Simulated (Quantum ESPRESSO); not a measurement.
# How the atoms sit in ScPt₃

ScPt₃ (space group Pm3̄m, No. 221); a = 3.917 Å. The picture shows the structure after relaxing cell and atoms with LDA in Quantum ESPRESSO.

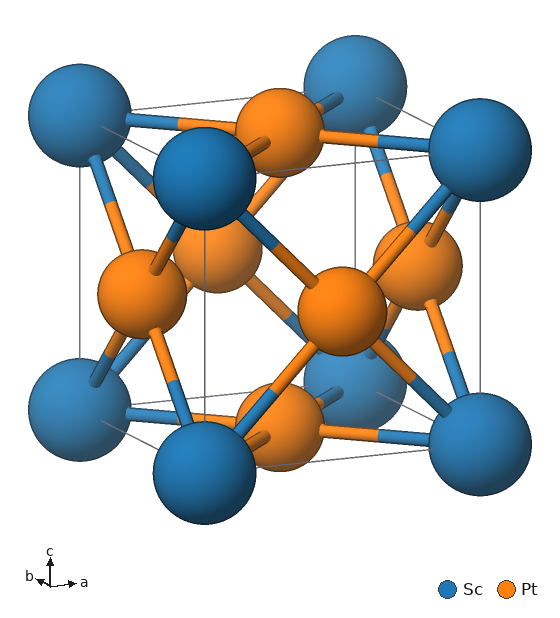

The frame is the conventional cell.

Each Sc has twelve Pt neighbours, 2.77 Å away, at the corners of a regular cuboctahedron. Each Pt has four Sc neighbours, 2.77 Å away, in a flat square.

With 1 formula unit in a cell of 60.1 Å³ the density is 17.42 g/cm³.

Cost of the run (Quantum ESPRESSO's pw.x, cell relaxation, LDA, ScPt3, 4 atoms, k-mesh 8×8×8, cutoff 544.2 eV): 86 s of wall time on 4 MPI ranks of Arm Neoverse N1, shared host.

[This study's Quantum ESPRESSO runs used version 7.5.]
